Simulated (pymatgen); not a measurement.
# X-ray and neutron powder patterns of VO₂

VO₂ (space group Pnnm, No. 58); a = 4.479 Å, b = 4.530 Å and c = 3.038 Å (computed by DFT). The two patterns below are simulations from the same structure, for Cu Kα radiation (1.5418 Å) and neutrons of 1.225 Å (without magnetic scattering). The axis d doesn’t depend on the wavelength, so lines of the same planes stand at the same place.

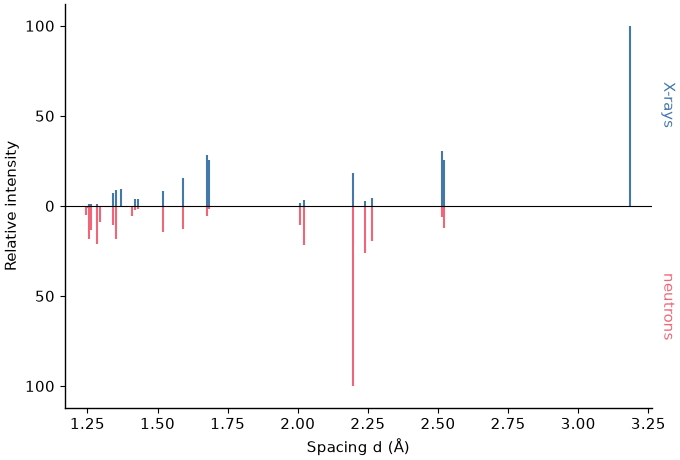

In the range that both cover, (110) (d = 3.185 Å) is the strongest line with X-rays and (111) (d = 2.198 Å) with neutrons. (111) goes from 18 % with X-rays to 100 % with neutrons. X-rays scatter from electrons, so V with 23 of them outweighs O with 8, and the atoms' scattering falls off towards small d. Neutrons scatter from nuclei, without such a fall-off, and with scattering lengths that have nothing to do with the number of electrons: −0.4 fm for V and 5.8 fm for O. The negative sign of V means a phase opposite to that of the other nuclei. The X-ray pattern was computed with B factors of 1.1 to 1.3 Å², the neutron pattern with the atoms at rest. Both patterns are scaled to their strongest line in the range shown; lines under about 0.5 % are missing.

What the underlying runs cost (pymatgen, VO2), all on 1 thread of Arm Neoverse V1, shared host:

| run | wall time |
| --- | --- |
| X-ray powder pattern | 1.4 s |
| neutron powder pattern | 1.4 s |
